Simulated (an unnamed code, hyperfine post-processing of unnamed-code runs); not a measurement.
## 17O NMR of paramagnetic CrCuO2

Wanted: contact shifts and dipolar anisotropies of 17O and 63Cu in paramagnetic CrCuO2 at 320 K.

Program: the unnamed code. Level of theory: DFT, PBE+U, plane-wave PAW, default files (PAW set soft_2), collinear spin, scalar-relativistic. Results are calculated unless marked as measured.

In doubt: where a d or f shell is part filled, a hybrid can land on a higher state (unnamed code), so the values of those runs are not to be relied on.

**1. Starting point**

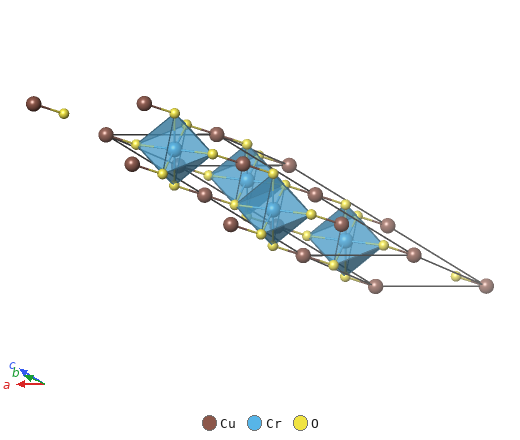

The cell as given, from a free direction (copper brown, chromium blue, oxygen yellow). 1×2×1 cells are drawn. Some periodic images of atoms are drawn too.

The cell is an entry of the Crystallography Open Database; it need not be the form that is stable at ambient conditions. The run's cell holds 8 atoms, a multiple of the primitive cell, so that one ion can be reversed against another. The atoms were relaxed beforehand at this level of theory at fixed cell, with all moments parallel.

**2. Saturated spin state**

With all Cr moments parallel, the spin density at each nucleus is that of the fully magnetised paramagnet. A Hubbard U holds the open shell closer to the ion than the plain functional does, which changes how much spin reaches the ligands.

input.yaml

```yaml
crystal:
  lattice:
    - [1.4867, 0.8583466452, 5.7]
    - [-1.4867, 0.8583466452, 5.7]
    - [0.0, -3.4333865808, 11.4]
  atoms:
    - { symbol: Cu, position: [0.0, 0.0, 0.0] }
    - { symbol: Cu, position: [0.0, 0.0, 0.5] }
    - { symbol: Cr, position: [0.5, 0.5, 0.25], spin: 3.0 }
    - { symbol: Cr, position: [0.5, 0.5, 0.75], spin: 3.0 }
    - { symbol: O, position: [0.89253375, 0.89253375, 0.4462668759] }
    - { symbol: O, position: [0.89253375, 0.89253375, 0.9462668759] }
    - { symbol: O, position: [0.10746625, 0.10746625, 0.0537331241] }
    - { symbol: O, position: [0.10746625, 0.10746625, 0.5537331241] }
magnetization:
  spin_polarized: true
kpoints:
  mp_grid: { grid: [9, 9, 5] }
scf:
  lower_state_search: "off"
  occupations: { method: fermi_dirac, width: 0.02 }
hamiltonian:
  xc: pbe
  hubbard: [{ species: Cr, l: d, u_eff: 3.7 }]
output:
  efg:
    contact_densities: true
    quadrupole_moments_barn: { Cu: -0.22, Cr: -0.15, O: -0.02558 }
  forces: false
  write_density: true
  write_potential: true
  elf: true
  volumetric_format: npy
```

Command:

```bash
> dft run input.yaml --threads 4 --pin off --max-ram 8192MiB --backend cpu --events-out ev --progress --plain --runs-dir out
```

Numbers of over 12 decimals in the logs are rounded to 6 here.

The program printed:

```text
[a pick of lines, long numbers rounded; other set-up, energy and force rows are left out]
Functional definition: PBE
Crystal: 8 atoms, lattice volume = 87.286 Å³
Basis set: ecut = 420 eV, 1683 PW (Γ), FFT grids on a1−a2, a2, −a1−a2+a3
Symmetry: 8 space group operations
Magnetic group: BNS 166.97 (UNI 1327), of the structure as read, at distance tolerance 4.4e-5 Å
k-points: 115 of 405
Functional: x = pbe(κ = 0.804, μ = 0.219515), c = pbe(β = 0.066725)
SCF iter   1: F=—  HF=-22270.115324 eV  |F-HF|=—  |Δ(HF+E_count)|=         —  Δρ=5.04e-2 (↑4.35e-2 ↓5.04e-2)  dr2=2.49e0  dr2_m=1.09e0  M=6.000 μB ∫|m|=6.836 μB  β_m=0.30  ethr=2.76e-3  ⟨swp⟩=1.1  Hψ=56202  notcnv=0
preconditioner: auto → Resta (q_TF=auto, 2.742 Å⁻¹)  ε∞=8.8  [insulator: Δε(μ)=0.580 eV  Ē_g=10.860 eV  σ=0.020 eV  W_gap=1.00  n_scr=34 (ndim 8)  ℏωp=30.3 eV  f_vac=0.000  D(μ)=0.00/eV (n_scr^D=0)  ε∞_Penn≈8.8]
SCF iter   2: F=—  HF=-22271.326356 eV  |F-HF|=—  |Δ(HF+E_count)|=    1.21e0  Δρ=3.57e-2 (↑3.57e-2 ↓3.51e-2)  dr2=9.32e-1  dr2_m=6.34e-1  M=6.000 μB ∫|m|=6.827 μB  β_m=0.30  ethr=2.76e-3  ⟨swp⟩=2.1  Hψ=18505  notcnv=0  defer=3
SCF iter   3: F=—  HF=-22272.099014 eV  |F-HF|=—  |Δ(HF+E_count)|=   7.73e-1  Δρ=2.52e-2 (↑2.52e-2 ↓2.22e-2)  dr2=3.16e-1  dr2_m=3.44e-1  M=6.000 μB ∫|m|=6.799 μB  β_m=0.30  ethr=1.04e-3  ⟨swp⟩=2.1  Hψ=19876  notcnv=0  defer=1330
SCF iter   4: F=—  HF=-22272.478407 eV  |F-HF|=—  |Δ(HF+E_count)|=   3.79e-1  Δρ=1.81e-2 (↑1.81e-2 ↓1.65e-2)  dr2=2.42e-1  dr2_m=1.62e-1  M=6.000 μB ∫|m|=6.734 μB  β_m=0.65  ethr=3.51e-4  ⟨swp⟩=2.0  Hψ=13637  notcnv=0  defer=1333
SCF iter   5: F=—  HF=-22272.998853 eV  |F-HF|=—  |Δ(HF+E_count)|=   5.20e-1  Δρ=1.24e-2 (↑1.24e-2 ↓1.20e-2)  dr2=3.25e-1  dr2_m=3.54e-3  M=6.000 μB ∫|m|=6.524 μB  β_m=0.50  ethr=2.69e-4  ⟨swp⟩=2.4  Hψ=27753  notcnv=0  defer=1308
SCF iter   6: F=—  HF=-22272.916012 eV  |F-HF|=—  |Δ(HF+E_count)|=   8.28e-2  Δρ=4.30e-3 (↑3.25e-3 ↓4.30e-3)  dr2=2.35e-2  dr2_m=4.69e-3  M=6.000 μB ∫|m|=6.504 μB  β_m=0.62  ethr=2.69e-4  ⟨swp⟩=2.4  Hψ=23522  notcnv=0  defer=1312
SCF iter   7: F=—  HF=-22272.917520 eV  |F-HF|=—  |Δ(HF+E_count)|=   1.51e-3  Δρ=2.62e-3 (↑2.62e-3 ↓8.78e-4)  dr2=1.04e-2  dr2_m=1.72e-3  M=6.000 μB ∫|m|=6.458 μB  β_m=0.61  ethr=2.61e-5  ⟨swp⟩=2.2  Hψ=21071  notcnv=0  defer=1295
SCF iter   8: F=—  HF=-22272.917367 eV  |F-HF|=—  |Δ(HF+E_count)|=   1.53e-4  Δρ=5.90e-4 (↑5.55e-4 ↓5.90e-4)  dr2=9.58e-4  dr2_m=6.48e-5  M=6.000 μB ∫|m|=6.426 μB  β_m=0.81  ethr=1.15e-5  ⟨swp⟩=2.1  Hψ=18515  notcnv=0  defer=1295
SCF iter   9: F=—  HF=-22272.917388 eV  |F-HF|=—  |Δ(HF+E_count)|=   2.11e-5  Δρ=3.05e-4 (↑3.05e-4 ↓1.86e-4)  dr2=1.82e-4  dr2_m=9.32e-6  M=6.000 μB ∫|m|=6.413 μB  β_m=0.88  ethr=1.06e-6  ⟨swp⟩=2.2  Hψ=17979  notcnv=0  defer=1295
SCF iter  10: F=—  HF=-22272.917385 eV  |F-HF|=—  |Δ(HF+E_count)|=   3.81e-6  Δρ=9.20e-5 (↑8.38e-5 ↓9.20e-5)  dr2=1.65e-5  dr2_m=1.46e-7  M=6.000 μB ∫|m|=6.410 μB  β_m=0.94  ethr=2.02e-7  ⟨swp⟩=2.0  Hψ=17093  notcnv=0  defer=1295
SCF iter  11: F=—  HF=-22272.917393 eV  |F-HF|=—  |Δ(HF+E_count)|=   7.98e-6  Δρ=5.18e-5 (↑5.18e-5 ↓4.78e-5)  dr2=5.75e-6  dr2_m=4.26e-8  M=6.000 μB ∫|m|=6.410 μB  β_m=0.87  ethr=1.83e-8  ⟨swp⟩=2.0  Hψ=17275  notcnv=0  defer=1295
SCF iter  12: F=—  HF=-22272.917392 eV  |F-HF|=—  |Δ(HF+E_count)|=   1.09e-6  Δρ=1.73e-5 (↑1.73e-5 ↓8.45e-6)  dr2=3.09e-7  dr2_m=5.07e-8  M=6.000 μB ∫|m|=6.410 μB  β_m=0.93  ethr=6.39e-9  ⟨swp⟩=2.0  Hψ=17758  notcnv=0  defer=1295
iter 13 met the thresholds in force, and the SCF goes on: an eigenvalue changes by 1.13 meV, over its tolerance of 0.50 meV (output.eigenvalues, Limitations)
SCF iter  13: F=-22272.917392 eV  HF=-22272.917392 eV  |F-HF|=4.50e-8  |Δ(HF+E_count)|=   9.05e-8  Δρ=6.75e-6 (↑6.75e-6 ↓5.59e-6)  dr2=7.59e-8  dr2_m=4.55e-9  M=6.000 μB ∫|m|=6.410 μB  β_m=0.97  ethr=1.11e-10  ⟨swp⟩=8.3  Hψ=39835  notcnv=0
iter 14 met the thresholds in force, and the SCF goes on: an eigenvalue changes by 0.64 meV, over its tolerance of 0.50 meV (output.eigenvalues, Limitations)
SCF iter  14: F=-22272.917392 eV  HF=-22272.917392 eV  |F-HF|=2.01e-8  |Δ(HF+E_count)|=   7.35e-9  Δρ=3.70e-6 (↑3.70e-6 ↓2.44e-6)  dr2=2.10e-8  dr2_m=8.50e-10  M=6.000 μB ∫|m|=6.410 μB  β_m=1.00  ethr=8.43e-11  ⟨swp⟩=1.0  Hψ=31112  notcnv=0
SCF iter  15: F=-22272.917391 eV  HF=-22272.917392 eV  |F-HF|=5.29e-7  |Δ(HF+E_count)|=   8.42e-8  Δρ=1.42e-5 (↑1.42e-5 ↓1.23e-5)  dr2=4.71e-7  dr2_m=1.93e-9  M=6.000 μB ∫|m|=6.410 μB  β_m=1.00  ethr=2.34e-11  ⟨swp⟩=2.4  Hψ=22866  notcnv=0  κ⁻¹=1.0e0(r=1)
SCF iter  16: F=-22272.917392 eV  HF=-22272.917392 eV  |F-HF|=1.12e-9  |Δ(HF+E_count)|=   8.68e-8  Δρ=6.85e-7 (↑6.85e-7 ↓6.37e-7)  dr2=1.51e-9  dr2_m=1.72e-11  M=6.000 μB ∫|m|=6.410 μB  ethr=2.34e-11  ⟨swp⟩=1.0  Hψ=36843  notcnv=0
SCF 1 converged in 16 iterations: F = -22272.917392 eV  dr2 = 1.51e-9
SCF converged after 16 iterations
an eigenvalue changed by more than its tolerance at an iteration that met the thresholds in force, so the SCF went on 2 times, its first undamped step at iteration 14: the last check found none over its tolerance
Magnetization: 6.0000 μB (48.0000 up, 42.0000 down)
Absolute magnetization: 6.4120 μB (∫|ρ↑−ρ↓|, with the PAW one-centre terms)
Per-site moments (μB) at R_I (Å): [(-0.0097707, 0.758040), (-0.0097707, 0.758040), (2.494249, 0.822091), (2.494249, 0.822091), (-0.035477, 0.758040), (-0.035477, 0.758040), (-0.035477, 0.758040), (-0.035477, 0.758040)]
Free energy (F): -22272.917392 eV
Fermi energy:    12.325122 eV
--- PAW observables at the nuclei: V_zz in 10²¹ V/m², potentials from the cell's mean, atoms counted from 1 ---
  atom   1  Cu V_zz =    -5.459972   η = 0.0001   by run symmetry: allowed   C_q = +29.0447 MHz
            electrostatic potential = -3757.893495 V   contact ρ = 147558.835371 e/Å³   contact ρ_s (e/Å³): all electrons +1.399927, valence +1.344325
  atom   2  Cu V_zz =    -5.459972   η = 0.0001   by run symmetry: allowed   C_q = +29.0447 MHz
            electrostatic potential = -3757.893495 V   contact ρ = 147558.835371 e/Å³   contact ρ_s (e/Å³): all electrons +1.399927, valence +1.344325
  atom   3  Cr V_zz =    +1.853063   η = 0.0002   by run symmetry: allowed   C_q = -6.7210 MHz
            electrostatic potential = -2859.135641 V   contact ρ = 76322.473195 e/Å³   contact ρ_s (e/Å³): all electrons -1.819173, valence +3.750833
  atom   4  Cr V_zz =    +1.853063   η = 0.0002   by run symmetry: allowed   C_q = -6.7210 MHz
            electrostatic potential = -2859.135641 V   contact ρ = 76322.473195 e/Å³   contact ρ_s (e/Å³): all electrons -1.819173, valence +3.750833
  atom   5  O  V_zz =    +3.042309   η = 0.0001   by run symmetry: allowed   C_q = -1.8817 MHz
            electrostatic potential = -625.318811 V   contact ρ = 2155.968288 e/Å³   contact ρ_s (e/Å³): all electrons -0.216845, valence -0.271294
  atom   6  O  V_zz =    +3.042309   η = 0.0001   by run symmetry: allowed   C_q = -1.8817 MHz
            electrostatic potential = -625.318811 V   contact ρ = 2155.968288 e/Å³   contact ρ_s (e/Å³): all electrons -0.216845, valence -0.271294
  atom   7  O  V_zz =    +3.042309   η = 0.0001   by run symmetry: allowed   C_q = -1.8817 MHz
            electrostatic potential = -625.318811 V   contact ρ = 2155.968288 e/Å³   contact ρ_s (e/Å³): all electrons -0.216845, valence -0.271294
  atom   8  O  V_zz =    +3.042309   η = 0.0001   by run symmetry: allowed   C_q = -1.8817 MHz
            electrostatic potential = -625.318811 V   contact ρ = 2155.968288 e/Å³   contact ρ_s (e/Å³): all electrons -0.216845, valence -0.271294
--- Band table (eV; the first three rows and the last of 230) ---
  k-point 0 ↑: bands = ["-100.0179", "-100.0156", "-61.6500", "-61.6290", "-57.5746", "-57.5733", "-57.3294", "-57.3202", "-57.3170", "-57.3170", "-33.0973", "-32.9699", "-32.9570", "-32.9372", "-32.9168", "-32.9168", "-8.3443", "-7.0346", "-7.0026", "-6.8117", "3.1316", "3.8409", "5.1946", "5.9079", "5.9079", "6.2652", "6.6554", "6.7025", "7.5953", "7.9248", "7.9792", "8.6487", "8.6487", "8.9405", "9.1611", "9.1611", "9.1722", "9.2364", "9.5101", "9.8202", "9.8788", "9.8788", "10.2609", "10.2609", "10.3473", "10.5019", "10.5654", "11.4319", "14.0820", "14.1333", "14.5760", "14.8282", "14.8282", "14.8477", "17.7486", "18.4662", "20.2960", "22.6949"]
  k-point 1 ↑: bands = ["-100.0177", "-100.0159", "-61.6469", "-61.6300", "-57.5744", "-57.5734", "-57.3282", "-57.3199", "-57.3182", "-57.3173", "-33.0806", "-32.9669", "-32.9532", "-32.9403", "-32.9346", "-32.9207", "-8.2417", "-7.2498", "-6.9030", "-6.8134", "3.2931", "4.0466", "5.0053", "5.6107", "5.9503", "6.0172", "6.7529", "7.1865", "7.4518", "7.7542", "8.1550", "8.2900", "8.3814", "8.9323", "9.2531", "9.2849", "9.3306", "9.3452", "9.5653", "9.7589", "9.8502", "9.9362", "10.2702", "10.3703", "10.3959", "10.4379", "10.6185", "11.0569", "14.0610", "14.2176", "14.5757", "14.5933", "14.7775", "14.8371", "18.5538", "18.9117", "20.5271", "21.9869"]
  k-point 2 ↑: bands = ["-100.0172", "-100.0165", "-61.6399", "-61.6335", "-57.5741", "-57.5737", "-57.3251", "-57.3213", "-57.3191", "-57.3181", "-33.0364", "-32.9807", "-32.9586", "-32.9486", "-32.9432", "-32.9308", "-7.9642", "-7.5953", "-6.8486", "-6.8226", "3.7426", "4.2977", "4.6675", "5.0927", "6.0916", "6.3151", "6.6728", "6.8608", "7.3953", "7.7659", "7.8339", "8.2120", "8.6144", "8.8558", "9.3672", "9.4080", "9.4224", "9.5043", "9.6049", "9.6525", "9.8989", "10.0856", "10.2761", "10.3289", "10.3445", "10.4599", "10.5814", "10.6743", "13.9498", "14.0700", "14.5962", "14.6245", "14.6721", "14.7904", "19.8733", "20.3666", "20.9737", "21.0774"]
  k-point 114 ↓: bands = ["-100.0315", "-100.0311", "-58.5446", "-58.5376", "-57.5939", "-57.5935", "-57.3377", "-57.3344", "-57.3324", "-57.3312", "-30.0517", "-29.9951", "-29.9516", "-29.9335", "-29.8697", "-29.8574", "-7.7119", "-7.4037", "-6.9976", "-6.9679", "5.1622", "5.2915", "5.8599", "5.9609", "6.5744", "6.9591", "7.0828", "7.3166", "7.5920", "7.5997", "7.8458", "8.0386", "9.0728", "9.4278", "9.7398", "9.9671", "10.1783", "10.3170", "10.5063", "10.5073", "10.5791", "10.6493", "13.8558", "14.1924", "15.0436", "15.0919", "15.2476", "15.4878", "15.7983", "15.8540", "16.0993", "16.1913", "16.7473", "16.8308", "19.4008", "20.5865", "21.4563", "23.0669"]
Occupation matrices written to <dir>
```

Wall time 86 s (4 threads of Arm Neoverse N1, shared host); peak memory 1.2 GiB; 4.7 min of CPU time.

The cell holds 6.00 μB on 2 Cr, so S = 1.50. The contact field is B = (2μ₀/3) μB ρ_s, 7.769 T for 1 e/Å³, and A_iso = γB/(2πS) sums over all ions. The valence part leaves out the polarisation of the shells that the files keep in the core (H has none; for Li and Na most or all inner electrons count as valence):

| site | atom | atoms in cell | links to Cr | field (T) | valence part (T) | A_iso (MHz) |
| --- | --- | --- | --- | --- | --- | --- |
| O | 5 | 4 | bonded to 3 Cr at 1.99 Å | -1.68 | -2.11 | 6.49 |
| Cu | 1 | 2 | 6 Cr through links of 121° (6) | 10.9 | 10.4 | 81.9 |

**3. One ion reversed at a time**

Above the ordering point the moments are not free: their couplings set the Weiss constant, which scales every shift. Reversing one ion measures these couplings, and shows at once how much of each shift that ion sends.

input.yaml, the sections that differ from step 2:

```yaml
crystal:
  lattice:
    - [1.4867, 0.8583466452, 5.7]
    - [-1.4867, 0.8583466452, 5.7]
    - [0.0, -3.4333865808, 11.4]
  atoms:
    - { symbol: Cu, position: [0.0, 0.0, 0.0] }
    - { symbol: Cu, position: [0.0, 0.0, 0.5] }
    - { symbol: Cr, position: [0.5, 0.5, 0.25], spin: -2.5 }
    - { symbol: Cr, position: [0.5, 0.5, 0.75], spin: 2.5 }
    - { symbol: O, position: [0.89253375, 0.89253375, 0.4462668759] }
    - { symbol: O, position: [0.89253375, 0.89253375, 0.9462668759] }
    - { symbol: O, position: [0.10746625, 0.10746625, 0.0537331241] }
    - { symbol: O, position: [0.10746625, 0.10746625, 0.5537331241] }
output:
  efg:
    contact_densities: true
    quadrupole_moments_barn: { Cu: -0.22, Cr: -0.15, O: -0.02558 }
  forces: false
# magnetization, kpoints, scf, hamiltonian: as in step 2
```

The program printed:

```text
[a pick of lines, long numbers rounded; other set-up, energy and force rows are left out]
[...]
atom   1  Cu V_zz =    -5.475499   η = 0.0202   by run symmetry: allowed   C_q = +29.1273 MHz
[...]
atom   2  Cu V_zz =    -5.475499   η = 0.0202   by run symmetry: allowed   C_q = +29.1273 MHz
[...]
atom   3  Cr V_zz =    +1.400449   η = 0.2611   by run symmetry: allowed   C_q = -5.0794 MHz
[...]
atom   4  Cr V_zz =    +1.400449   η = 0.2611   by run symmetry: allowed   C_q = -5.0794 MHz
[...]
atom   5  O  V_zz =    +2.954355   η = 0.0402   by run symmetry: allowed   C_q = -1.8273 MHz
[...]
atom   6  O  V_zz =    +2.954355   η = 0.0402   by run symmetry: allowed   C_q = -1.8273 MHz
[...]
atom   7  O  V_zz =    +2.954355   η = 0.0402   by run symmetry: allowed   C_q = -1.8273 MHz
[...]
atom   8  O  V_zz =    +2.954355   η = 0.0402   by run symmetry: allowed   C_q = -1.8273 MHz
[...]
Occupation matrices written to <dir>
```

It took 55 s on 4 threads; peak memory 1.1 GiB.

The parallel state has -22272.9174 eV at zero smearing. Each flip reverses one ion with all its periodic images. It gives an energy and, by half the change of the contact field, the share of that set of ions in each shift at 320 K (ppm; atoms of one site can get unlike shares):

| atom reversed | energy (eV) | change (meV) | O | Cu |
| --- | --- | --- | --- | --- |
| Cr3 | -22272.9192 | -1.8 | -4110 / -1790 | 19000 |

In mean-field theory Θ = ΔE (S + 1) / (6 S k_B): Θ = -6 K. Couplings between an ion and its own images are missing, and in this cell images lie no farther than 1.2 times the shortest distance between magnetic ions, so couplings that may matter are lost and this Θ is not relied on. Θ = 0 is used for the shifts.

**4. The ladder of functionals**

Spin transfer to the ligands hangs on how far the functional delocalises the open shell, so other levels show how much the fields depend on it.

Contact fields (T) with all moments parallel; times on 4 threads of Arm Neoverse N1, shared host. HSE06 ran on a 6×6×3 mesh, against 9×9×5 for the first row. Each level takes the cutoff that its files ask for.

| level | moment (μB) | time | O | Cu |
| --- | --- | --- | --- | --- |
| PBE +U Cr 3.7 eV | 6.00 | 86 s | -1.68 | 10.9 |
| LDA +U Cr 4.5 eV | 6.00 | 1.7 min | -2.88 | 10.9 |
| PBE, all-electron datasets | 6.00 | 6.2 min | -0.184 | 16.5 |
| HSE06 (in doubt) | 6.00 | 5.3 min | -1.41 | 11.2 |

**5. From fields to shifts**

The shift is δ = B · g μB (S + 1) / (3 k_B (T − Θ)) with g = 2; at 320 K and Θ = 0 K one tesla gives 3499 ppm. The anisotropy is a sum over point dipoles on the Cr ions, scaled alike; on atoms bound to Cr, spin in their own p shell adds an anisotropy that this leaves out.

| site | nucleus | δ_iso (ppm) | reduced anisotropy (ppm) | asymmetry |
| --- | --- | --- | --- | --- |
| O | 17O | -5890 | -1330 | 0.00 |
| Cu | 63Cu | 38100 | 1760 | 0.00 |

The reduced anisotropy is δ_zz − δ_iso, with zz the principal value farthest from δ_iso. The Weiss constant adds its own doubt: exchange couplings from semilocal functionals with a U can miss even their sign, and a Θ lower by 100 K would lower every shift by 24 %.

17O MAS at 9.4 T (54.3 MHz), 40 kHz, 320 K; contact and dipolar shift alone, no orbital or quadrupolar part; lines under 1.5 % of the strongest are left out. NMR lines, with heights relative to the strongest:

| position (ppm) | label | intensity |
| --- | --- | --- |
| -7368.0 | O -2 | 8.2 |
| -6631.1 | O -1 | 19 |
| -5894.1 | O centre | 100 |
| -5157.2 | O +1 | 32 |
| -4420.2 | O +2 | 2.4 |

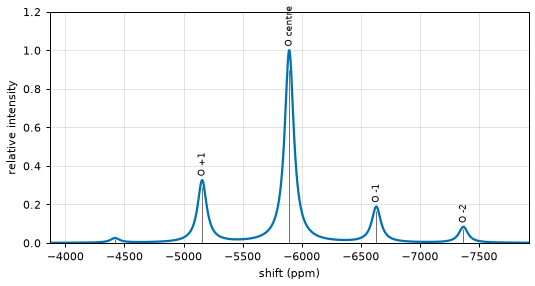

The NMR spectrum, broadened with Lorentzians of width 92 ppm; bars mark the lines.

**6. Summary of results**

- spin of Cr: 1.50
- Weiss constant, mean field (rough, not used): -6 K
- 17O contact shift at 320 K, Θ = 0 K: -5890 ppm
- 63Cu contact shift at 320 K, Θ = 0 K: 38100 ppm

**Reading.** At 320 K the Cr moments shift 17O on O by -5890 ppm and 63Cu on Cu by 38100 ppm, scaled with a pure Curie law. No measured Weiss constant is at hand, and the one from single flips is too rough to scale with, so the shifts are given for a pure Curie law; each 30 K of Θ would move them by about 9 %. Over the levels shown that keep the moment and carry no mark, the field at O runs from -2.88 T (LDA +U Cr 4.5 eV) to -0.184 T (PBE, ae). 2 further runs of this session (trial settings, or flips that did not finish) are not shown. All this holds only well above the ordering temperature and the strongest exchange, neither of which is computed. The orbital (chemical) shift and the pseudocontact shift from g anisotropy are not included. For anions bound to the magnetic ion the point-dipole anisotropy lacks the spin in their own p orbitals, and their lines are broad and relax fast. On O total and valence fields differ by over a quarter of the total (by up to 0.25 times the total); that core part hangs on the functional and on the program's treatment of the cores, and where it exceeds the total neither size nor sign of the shift is settled. The dipole sum is for a spherical crystallite; bulk susceptibility, which broadens real lines, and quadrupolar couplings are left out.

[Logs are printed without paths, hosts, clocks, repeated set-up lines and the standing remarks that a program may print on its own settings, such as how far it seeks lower states.]

[Hosts, paths, dates, database ids (printed as entryN), source tags and the programs' standing remarks are cut or masked in the printed files.]
